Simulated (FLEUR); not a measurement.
# Magnetic order in a calculation of MnNi₃

MnNi₃ in the cubic space group Pm3̄m. Collinear spins, PBE in FLEUR. Arrows show the moments; their direction in space is only a way to draw them. Other atoms are drawn small. Thin lines mark a cell that repeats in the calculation.

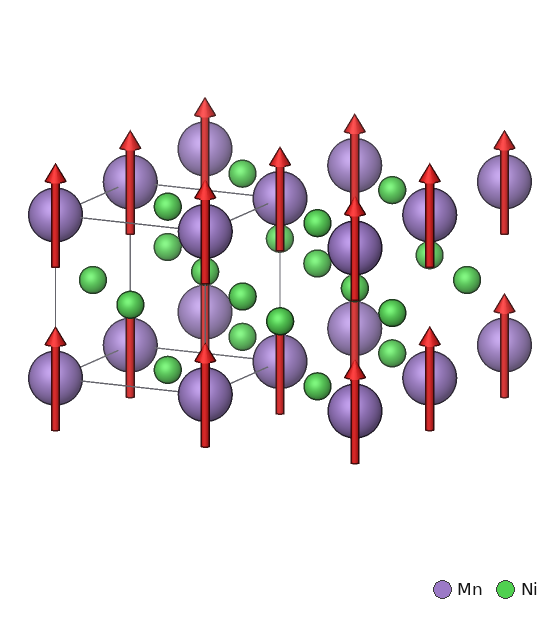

The Mn atoms carry 3.33 μB each, as FLEUR attributes them to the atoms. Weaker moments, up to 0.58 μB on Ni, have no arrow. The cell that ran holds one such atom, so the moments of all Mn atoms are parallel by construction. Whether this order is the lowest in energy takes runs of other orders to tell.

The run (FLEUR, SCF, PBE, LAPW, spin-polarised, MnNi3, 4 atoms, k-mesh 8×8×8) took 22 s on 4 MPI ranks of Arm Neoverse V2, shared host.
